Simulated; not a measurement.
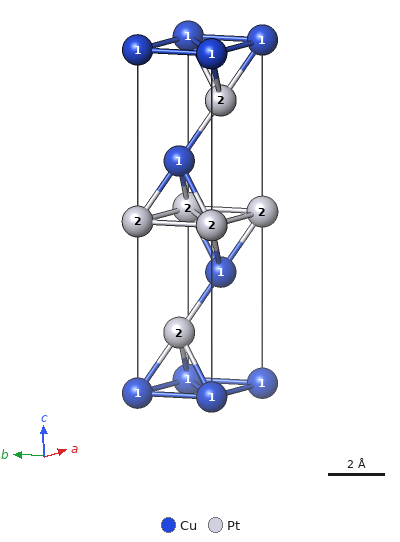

Figure 1. The structure (ball-and-stick view of the cell 3 times as large as that of the calculation, set on its symmetry axes, seen at an oblique angle; atoms are numbered from 1 in the order of the input). Near neighbours in the crystal (not all of them lie inside the picture): Cu has 6 Cu at 2.72 Å and 6 Pt at 2.64 Å; Pt has 6 Cu at 2.64 Å and 6 Pt at 2.72 Å.

# Single-point calculation of CuPt

The run: single-point calculation of CuPt (2 atoms in the cell). Method and program: DFT PBEsol, scalar-relativistic, plane waves, PAW, no spin polarisation.

The structure derives from a Materials Project entry. It belongs to a series of runs on one base structure; here: the database's cell and atoms. Figures and captions count atoms from 1; the log counts them from 0 in places.

Input file
```yaml
crystal:
  lattice:
    - [1.3622969706, 0.7865225227, 4.24445499]
    - [-1.3622969706, 0.7865225227, 4.24445499]
    - [0.0, -1.5730450453, 4.24445499]
  atoms:
    - { symbol: Cu, position: [0.0, 0.0, 0.0] }
    - { symbol: Pt, position: [0.5, 0.5, 0.5] }
basis:
  ecutwfc: 420
kpoints:
  mp_grid: { grid: [18, 18, 18] }
hamiltonian:
  xc: pbesol
scf:
  occupations: { method: gaussian, width: 0.1 }
output:
  forces: true
  stress: true
  eigenvalues: true
  populations: true
```

Run on 1 thread of Arm Neoverse V1, 24 GiB of memory available, shared host.

Launch command:
```bash
dft run input.yaml --threads 1 --pin off --max-ram 2560MiB --backend cpu --events-out ev --progress --plain --runs-dir out
```

What the program printed
```
basis.fft_grid_basis auto: the FFT boxes are laid along the combinations [[1, 0, -1], [0, 1, -1], [0, 0, 1]] of the cell's own vectors, 2.725, 2.725 and 4.527 Å long. The dense box has 20×20×32 points. Along the cell's own vectors, as sized, it would have 32×32×32, 2.56 times as many. Of the 12 symmetry operations that the crystal satisfies within crystal.symmetry.tolerance (time reversal apart; of a slab, those that keep its plane) the dense box along the cell's own vectors carries 12, and the one as laid loses 8 of those. basis.fft_grid_basis: typed keeps the cell's own vectors: state it where this run's energies or levels are differenced outside the engine with another run's, or held beside a run that keeps those vectors.
Engine: dft, aarch64-unknown-linux-gnu
Pseudopotentials: kind: paw
Pseudopotential: Cu, paw, valence charge 19, recommended cutoff 420 eV (normal), Cu.paw
Pseudopotential: Pt, paw, valence charge 18, recommended cutoff 420 eV (normal), Pt.paw
Functional definition: PBEsol
  exchange = pbesol_x
  correlation = pbesol_c
Crystal: 2 atoms, lattice volume = 27.287 Å³
Basis set: ecut = 420 eV, 537 PW (Γ), FFT grids on a1−a3, a2−a3, a3, exchange–correlation on 40×40×64 points (8 copies of the dense FFT grid, shifted against one another)
Bands: 23, of which v1, the nominal top of the filled ones, is band 19 counted from 1 (18 counted from 0)
Symmetry: 12 space group operations
Space group: R-3m (ITA 166), of the structure as read, at distance tolerance 3.0e-5 Å
k-points: 580 of 5832
Non-local potential: Cu, projectors of the file, l = 0: 3, l = 1: 2, l = 2: 3, l = 3: 1
Non-local potential: Pt, projectors of the file, l = 0: 3, l = 1: 2, l = 2: 2, l = 3: 1
PAW form: soft (Blöchl's): semilocal exchange-correlation on the pseudo side does not see the compensation charge
PAW frozen core: Cu, regenerated for the run's functional, and the local potential with it (the file was generated under x = pbe(κ = 0.804, μ = 0.2195149727645171), c = pbe(β = 0.06672455060314922))
PAW frozen core: Pt, regenerated for the run's functional, and the local potential with it (the file was generated under x = pbe(κ = 0.804, μ = 0.2195149727645171), c = pbe(β = 0.06672455060314922))
PAW one-centre angular grid: Cu, 590 points (default); XC on 64 Gauss nodes
PAW one-centre angular grid: Pt, 590 points (default); XC on 64 Gauss nodes
Initial density: superposition of atomic densities (neutral atoms: chi_scale 0, normalization atom), corrected by the library's trained network
Initial wavefunctions: pseudopotential atomic-orbital guess
Functional: x = pbesol(κ = 0.804, μ = 0.12345679012345678), c = pbesol(β = 0.046)
SCF iter   1: F=—  HF=-18972.896537 eV  |F-HF|=—  |Δ(HF+E_count)|=         —  Δρ=1.33e-2  dr2=3.47e-2  ethr=1.77e-3  ⟨swp⟩=5.0  Hψ=50569  notcnv=0
preconditioner: auto → Kerker (q_TF=auto, 2.870 Å⁻¹)  [metal: Δε(μ)=0.000 eV  Ē_g=10.624 eV  σ=0.100 eV  W_gap=0.00  n_scr=14 (ndim 8)  ℏωp=32.6 eV  f_vac=0.000  D(μ)=1.47/eV (n_scr^D=16)]
SCF iter   2: F=—  HF=-18972.889557 eV  |F-HF|=—  |Δ(HF+E_count)|=   6.98e-3  Δρ=4.37e-3  dr2=8.92e-3  ethr=9.37e-5  ⟨swp⟩=2.1  Hψ=23939  notcnv=0  defer=111
SCF iter   3: F=—  HF=-18972.888223 eV  |F-HF|=—  |Δ(HF+E_count)|=   1.33e-3  Δρ=2.11e-3  dr2=2.19e-3  ethr=2.41e-5  ⟨swp⟩=1.0  Hψ=13108  notcnv=0  defer=111
SCF iter   4: F=—  HF=-18972.887724 eV  |F-HF|=—  |Δ(HF+E_count)|=   5.00e-4  Δρ=6.64e-4  dr2=2.57e-4  ethr=5.93e-6  ⟨swp⟩=2.1  Hψ=18116  notcnv=0  defer=111
SCF iter   5: F=—  HF=-18972.887657 eV  |F-HF|=—  |Δ(HF+E_count)|=   6.66e-5  Δρ=2.72e-4  dr2=3.56e-5  ethr=6.96e-7  ⟨swp⟩=2.0  Hψ=18686  notcnv=0  defer=111
SCF iter   6: F=—  HF=-18972.887648 eV  |F-HF|=—  |Δ(HF+E_count)|=   9.37e-6  Δρ=3.25e-5  dr2=3.43e-7  ethr=9.62e-8  ⟨swp⟩=2.0  Hψ=17432  notcnv=0  defer=112
SCF iter   7: F=-18972.887648 eV  HF=-18972.887648 eV  |F-HF|=3.48e-8  |Δ(HF+E_count)|=   1.33e-9  Δρ=1.82e-5  dr2=5.38e-8  ethr=2.70e-10  ⟨swp⟩=6.0  Hψ=58100  notcnv=0
SCF 1 converged in 7 iterations: F = -18972.887648 eV  dr2 = 5.38e-8
  greatest PAW one-centre occupation: 1.000 electrons in one spin orbital (limit 2), on the Cu atom at site 0 (counted from 0), in its partial waves of l = 0
SCF converged after 7 iterations
Free energy (F): -18972.887648 eV
Harris-Foulkes:  -18972.887648 eV  (|F-HF|=3.48e-8)
Internal energy: -18972.880710 eV  (E = F + TS)
E sigma→0 (E₀):  -18972.884179 eV
Entropy (-TS):   -0.006938 eV (-3.469 meV/atom)
Fermi energy:    19.773367 eV
--- Per-component energies (eV) ---
  E_band       = -484.176146
  E_kinetic    = 938.254782
  E_local      = -5658.052429  (includes V_loc(G=0)·N_el)
  E_nonlocal   = 597.436474
  E_hartree    = 2400.671194
  E_xc         = -349.238799
  E_vxc        = -417.625293  (∫ρ·V_xc dr)
  E_paw        = -10945.374747  (= ΣΔE_a)
  E_vpaw       = -745.546314  (= ΣTr[D̂ρ^β])
  E_aug_tail   = 0.000427  (compensation charges beyond the density's cutoff)
  E_ewald      = -5957.070796
  E_core_change = 0.493183  (= ΣΔE_core)
  E_smearing   = -0.006938  (= −TS)
  E_closure    = -0.000000  (closes the sum)
  Σ components = -18972.887648   (vs F -18972.887648, Δ=0.00e0)
--- Forces (eV/Å), atoms counted from 1 ---
  atom   1  Cu     0.00000000    -0.00000000    -0.00000000
  atom   2  Pt     0.00000000     0.00000000     0.00000000
  max |Σ_I F_I| component: 1.35e-28 eV/Å
--- Stress (GPa, compression-positive) ---
       -4.505716       0.000000      -0.000000
        0.000000      -4.505716       0.000000
        0.000000       0.000000      -2.785013
  P = ⅓ Tr σ = -3.9321 GPa (-39.321 kbar)
--- Band table (eV; the first three rows and the last of 580) ---
  k-point 0: bands = ["-91.9958", "-78.6282", "-49.5637", "-49.4919", "-49.4919", "-32.6788", "-32.6648", "-32.6648", "10.0523", "13.5534", "16.0893", "16.0893", "17.0050", "17.0050", "17.2096", "18.0635", "18.0635", "19.4474", "19.4474", "19.6398", "25.6638", "35.0786", "38.2420"]
  k-point 1: bands = ["-91.9957", "-78.6273", "-49.5636", "-49.4931", "-49.4922", "-32.6784", "-32.6771", "-32.6681", "10.1651", "13.6327", "16.0283", "16.1674", "16.9517", "17.0262", "17.2285", "18.0283", "18.0752", "18.6856", "19.4149", "20.4962", "25.6909", "35.2357", "37.4958"]
  k-point 2: bands = ["-91.9954", "-78.6248", "-49.5632", "-49.4965", "-49.4931", "-32.7172", "-32.6776", "-32.6722", "10.4958", "13.8602", "15.8648", "16.3908", "16.7733", "17.0901", "17.2822", "17.8771", "18.0536", "18.1147", "19.3214", "21.4743", "25.7943", "35.2179", "36.2839"]
  k-point 579: bands = ["-91.9958", "-78.6282", "-49.5633", "-49.4919", "-49.4919", "-32.6815", "-32.6649", "-32.6649", "11.3814", "13.3529", "15.9802", "16.3439", "16.3439", "17.0394", "17.4047", "17.4047", "17.9012", "17.9012", "18.7267", "18.7267", "32.2498", "35.4897", "35.5313"]
--- Löwdin populations: 2 sites ---
  site symbol       q [e]
     0     Cu     18.6529
     1     Pt     18.0499
  spilling = 0.008034 (of n_electrons = 37.000000)
```

File populations.tsv
```
# site	symbol	l	j	q
# orbitals = lowdin
# n_electrons = 37.000000
# spilling = 0.008034
0	Cu	0_3S	-	1.996953
0	Cu	0_4S	-	0.889578
0	Cu	1_3P	-	5.999272
0	Cu	2_3D	-	9.767051
1	Pt	0_5S	-	1.981939
1	Pt	0_6S	-	1.034217
1	Pt	1_5P	-	5.996920
1	Pt	2_5D	-	9.036804
```

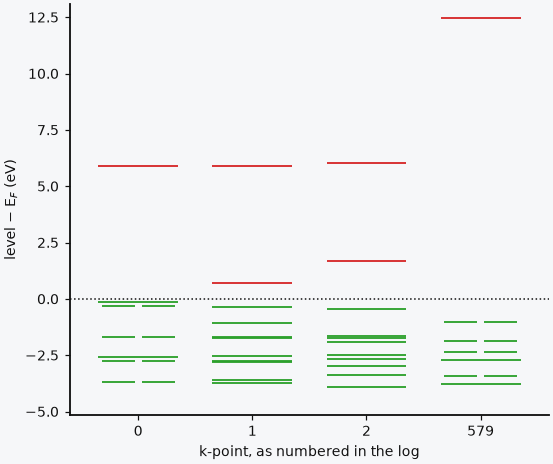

Figure 2. Kohn–Sham levels near the Fermi level (dotted) at the few k-points that the log prints; levels within 0.02 eV of each other stand side by side. The system is metallic on the full mesh.

Key numbers

| quantity | value |
| --- | --- |
| outcome | converged |
| space group (tolerance 0.01 Å) | R-3m (166) |
| electrons treated | 37 |
| free energy | −18972.8876 eV |
| Fermi energy | 19.773 eV |
| gap on the k-point mesh | none (metallic) |
| pressure | −3.93 GPa |
| largest force (length of the vector) | under 0.001 eV/Å |
| wall time | 26 s |
| peak memory | 0.53 GiB |

Remarks

Spin–orbit coupling is left out, which matters for Pt.
